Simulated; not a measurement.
# Second-order optical response of BeSe

Aim: the second-order susceptibility of BeSe, which has no centre of inversion. The cell comes from an older database entry, whose edges can differ from later determinations, mostly by under a per cent.

Calculated with an electronic-structure code; DFT, PBE, plane-wave PAW, default files, scalar-relativistic, independent-particle optical response without local fields.

The database entry behind the starting cell differs from later determinations by our own check (about 1.3 % short), so it need not match the best structure at ambient conditions.

**1. The starting structure**

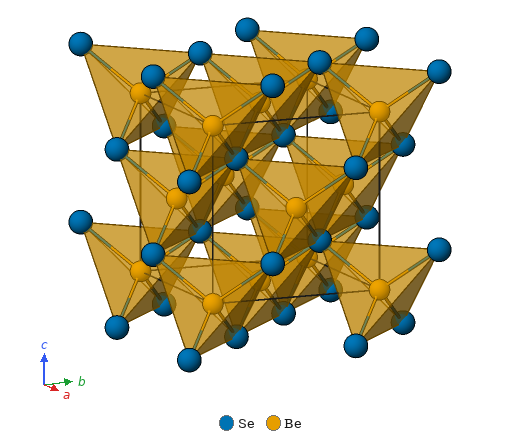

The cell as given, slightly off an axis (selenium blue, beryllium orange). This picture shows the conventional cell, with its axes. Some periodic images of atoms are drawn too.

**2. Ground state and bands**

First the ground state: is it a metal or has it a gap?

This step: DFT, PBE, plane-wave PAW, default files, scalar-relativistic, ground state.

Contents of input.yaml:

```yaml
crystal:
  lattice:
    - [0.0, 2.535, 2.535]
    - [2.535, 0.0, 2.535]
    - [2.535, 2.535, 0.0]
  atoms:
    - { symbol: Se, position: [0.75, 0.75, 0.75] }
    - { symbol: Be, position: [0.0, 0.0, 0.0] }
kpoints:
  mp_grid: { grid: [8, 8, 8] }
  band_path:
    path:
      - [[0.0, 0.0, 0.0], [0.5, 0.0, 0.5], [0.5, 0.25, 0.75], [0.375, 0.375, 0.75], [0.0, 0.0, 0.0], [0.5, 0.5, 0.5], [0.625, 0.25, 0.625], [0.5, 0.25, 0.75], [0.5, 0.5, 0.5], [0.375, 0.375, 0.75]]
      - [[0.625, 0.25, 0.625], [0.5, 0.0, 0.5]]
    npoints: 6
scf:
  occupations: { method: fermi_dirac, width: 0.05 }
  n_extra_bands: 6
hamiltonian:
  xc: pbe
  pseudopotentials: { kind: paw }
output:
  forces: true
  stress: true
  populations: true
  write_bands: true
  write_density: true
  write_potential: true
  elf: true
  volumetric_format: npy
```

Run with:

```bash
$ dft run input.yaml --threads 4 --pin off --max-ram 8192MiB --backend cpu --events-out ev --progress --plain --runs-dir out
```

Numbers of over 12 decimals in the logs are rounded to 6 here.

Output:

```text
[...]
Crystal: 2 atoms, lattice volume = 32.581 Å³
Basis set: ecut = 420 eV, 609 PW (Γ), exchange–correlation on 48×48×48 points (8 copies of the dense FFT grid, shifted against one another)
Bands: 15, of which v1, the nominal top of the filled ones, is band 9 counted from 1 (8 counted from 0)
[...]
Space group: F-43m (ITA 216), of the structure as read, at distance tolerance 3.2e-5 Å
k-points: 29 of 512 (time reversal used)
[...]
preconditioner: auto → none  [insulator: Δε(μ)=2.533 eV  Ē_g=14.339 eV  σ=0.050 eV  W_gap=1.00  n_scr=8 (ndim 8)  ℏωp=18.4 eV  f_vac=0.008  D(μ)=0.00/eV (n_scr^D=0)  ε∞_Penn≈2.6]
[...]
SCF 1 converged in 6 iterations: F = -5563.403514 eV  dr2 = 1.76e-8
[...]
SCF converged after 6 iterations
Free energy (F): -5563.403514 eV
[...]
Fermi energy:    8.826974 eV
[...]
```

Wall time 1.1 s (4 threads of Arm Neoverse V1, shared host); peak memory 0.3 GiB; 3.3 s of CPU time.

This step gave:

| Item | Value |
| --- | --- |
| free energy | -5563.4035 eV |
| Fermi energy | 8.827 eV |
| gap by band count | 2.535 eV |
| electrons | 18 |
| symmetry operations | 24 |
| pressure | 5.363 GPa |
| gap on the k-mesh | 2.535 eV |
| volume | 32.58 Å³ |
| gap on the path | 2.535 eV |
| least direct gap on the path | 4.695 eV |

There is a gap, 2.54 eV on the path. The cell is left with a pressure of 5.4 GPa, as it stands unrelaxed at this level.

**3. Spectrum**

The spectrum is a sum over vertical transitions between filled and empty bands at the fixed density, so many empty bands are needed.

This step: DFT, PBE, plane-wave PAW, default files, scalar-relativistic, independent-particle optical response without local fields.

input.yaml, the sections that differ from step 2:

```yaml
kpoints:
  mp_grid: { grid: [8, 8, 8] }
scf:
  occupations: { method: fixed }
output:
  optics:
    e_range: [0, 20]
    de: 0.05
    sigma: 0.15
    nscf_kmesh: { grid: [10, 10, 10] }
    bands: { spectra_wanted_up_to: 20 }
# crystal, hamiltonian: as in step 2
```

Output:

```text
[...]
Crystal: 2 atoms, lattice volume = 32.581 Å³
Basis set: ecut = 420 eV, 609 PW (Γ)
Bands: 13, of which v1, the nominal top of the filled ones, is band 9 counted from 1 (8 counted from 0)
Symmetry: 24 space group operations
[...]
k-points: 29 of 512 (time reversal used)
[...]
SCF iter   1: F=—  HF=-5563.403468 eV  |F-HF|=—  |Δ(HF+E_count)|=         —  Δρ=5.00e-4  dr2=5.41e-5  ethr=1.77e-3  ⟨swp⟩=5.0  Hψ=1989  notcnv=0  defer=44
[...]
SCF iter   7: F=-5563.403486 eV  HF=-5563.403486 eV  |F-HF|=3.64e-12  |Δ(HF+E_count)|=  1.71e-10  Δρ=1.25e-7  dr2=7.51e-12  ethr=1.00e-12  ⟨swp⟩=3.1  Hψ=1635  notcnv=0
SCF 1 converged in 7 iterations: F = -5563.403486 eV  dr2 = 7.51e-12
[...]
NSCF: frozen V_eff on 47 k-points
[...]
output.optics: what the bands over the 27 summed would add to eps1, eps2 and the energy-loss function is held between a lower and an upper bound (6 Lanczos steps). eps1, eps2 and their loss function (loss_summed_bands) are given on every row as the summed bands alone make them. Along an axis, on a row where the two bounds hold the loss function to about 1 % of the greater of itself and 0.5 % of |1/eps|, its cell (loss_completed) is given, with the completed eps1 and eps2 that it is formed of (a cell that is left empty reads nan in the table and null in the record). The two bounds hold it so along every axis on all 401 rows up to 20.000 eV. [rest of the remark cut]
SCF converged after 7 iterations
Free energy (F): -5563.403486 eV
[...]
Internal energy: -5563.403486 eV  (E = F + TS)
E sigma→0 (E₀):  -5563.403486 eV
Fermi energy:    7.557423 eV
[...]
--- Band table (eV; the first three rows and the last of 29) ---
  k-point 0: bands = [... 5 lower, -6.5331, 7.5574, 7.5574, 7.5574, 12.2522, 12.5712, 12.5712, 12.5712]
  k-point 1: bands = [... 5 lower, -6.3695, 6.1921, 7.3309, 7.3309, 12.2837, 12.9413, 12.9413, 13.9371]
  k-point 2: bands = [... 5 lower, -5.9221, 4.0055, 6.8904, 6.8904, 12.1859, 13.5084, 13.5084, 16.1998]
  k-point 28: bands = [... 5 lower, -4.5381, 2.9728, 3.5209, 4.0552, 13.7535, 14.8454, 14.9483, 15.8374]
```

It took 6.6 s on 4 threads; peak memory 0.54 GiB; 24 s of CPU time.

This step gave:

* electronic dielectric constant ε∞, mean over x, y and z (by symmetry where fewer were run): 6.523
* absorption onset, first axis (α over 10⁴ cm⁻¹, or the direct gap if that lies higher): 4.695 eV
* main peak of Im epsilon, first axis: 6.314 eV
* least direct gap on the mesh: 4.695 eV
* bands summed: 27
* spectra valid up to: 31.02 eV
* program's estimate of the k-sum error in Im epsilon: 0.09 %
* electrons in the f-sum: 8.411

The Im ε, any direction has structure finer than the step of the table below, so its rows give means over 2 eV, whole bins alone (the curve runs from 0 to 20 eV). Peaks (eV: height): 6.3: 27.8.

Im ε, any direction against photon energy; means over each step:

| photon energy (eV) | Im ε, any direction |
| --- | --- |
| 2 | 0 |
| 4 | 0.323 |
| 6 | 15.6 |
| 8 | 8.63 |
| 10 | 2.84 |
| 12 | 1.56 |
| 14 | 0.883 |
| 16 | 0.557 |
| 18 | 0.417 |

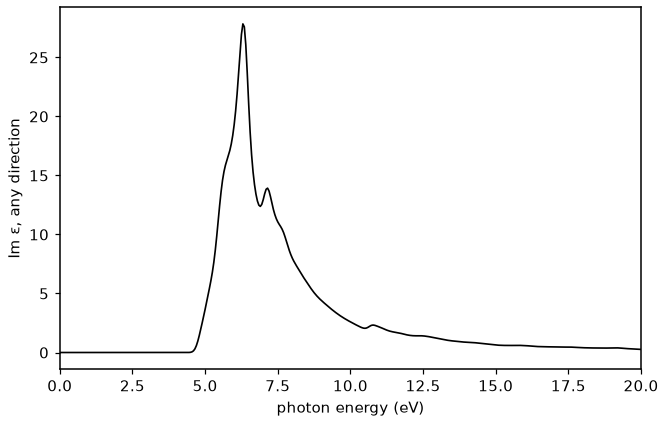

Im ε, any direction, plotted against photon energy.

**4. Second-order susceptibility**

The static χ(2) follows from first-order wave functions by the 2n+1 theorem, local fields included.

This step: DFT, PBE, plane-wave PAW, default files, scalar-relativistic, static second-order response by perturbation theory.

input.yaml, the sections that differ from step 3:

```yaml
dielectric:
  raman: true
# crystal, kpoints, scf, hamiltonian: as in step 3
# output: removed
```

Output:

```text
[...]
Crystal: 2 atoms, lattice volume = 32.581 Å³
Basis set: ecut = 420 eV, 609 PW (Γ), exchange–correlation on 48×48×48 points (8 copies of the dense FFT grid, shifted against one another)
Bands: 13, of which v1, the nominal top of the filled ones, is band 9 counted from 1 (8 counted from 0)
[...]
k-points: 95 of 512 (irreducible under 4 space group operations, time reversal used)
[...]
SCF 1 converged in 7 iterations: F = -5563.403514 eV  dr2 = 1.18e-11
[...]
DFPT response loops at Γ: preconditioner auto → none (the input reference at scf.mixing.eps_inf says where Resta's filter doesn't serve); β = 0.50; Broyden in place of MSR1
[...]
Bands: 10, of which v1, the nominal top of the filled ones, is band 9 counted from 1 (8 counted from 0)
k-points: 110
[...]
SCF 1 converged in 5 iterations: F = -5563.402562 eV  dr2 = 9.14e-12
[...]
SCF converged after 7 iterations
Free energy (F): -5563.403514 eV
[...]
Fermi energy:    7.557389 eV
[...]
ε∞ (high-frequency dielectric tensor):
[...]
solved inside a basis spanned on kpoints, on 10×10×10 k-points transformed towards the longest dipole: ε∞ is read to err by 1.6e-2, Z* by 1.7e-2 e (field_mesh: kpoints solves on kpoints); Z* is corrected for what the basis lacks
[...]
```

Run time: 68 s. Hardware: 4 threads; peak memory 0.87 GiB.

This step gave:

```
largest chi(2) component at low energy : 5.116 pm/V
```

Static second-order susceptibility; symmetry ties some of these components together. Chi2, by row:

| component | χ(2) (pm/V) | d (pm/V) |
| --- | --- | --- |
| xyz | -5.12 | -2.56 |

**5. What came out**

| Item | Value |
| --- | --- |
| gap on the path | 2.54 eV |
| least direct gap on the path | 4.69 eV |
| electronic dielectric constant ε∞, mean over x, y and z (by symmetry where fewer were run) (independent particles) | 6.52 |
| absorption onset, first axis (α over 10⁴ cm⁻¹, or the direct gap if that lies higher) | 4.69 eV |
| main peak of Im epsilon, first axis | 6.31 eV |
| largest chi(2) component at low energy (second-order susceptibility) | 5.12 pm/V |

In words: The largest component at low energy is 5.12 pm/V. In the base spectrum excitons and phonon-assisted transitions are missing, and so are local fields; PBE gaps are as a rule too small, which pulls the onset down and ε∞ up. In the base run ε includes the program's bounded estimate of what the bands above those summed add.

[Logs are printed without paths, hosts, clocks, repeated set-up lines and the standing remarks that a program may print on its own settings, such as how far it seeks lower states.]

[Hosts, paths, dates, database ids (printed as entryN), source tags and the programs' standing remarks are cut or masked in the printed files.]
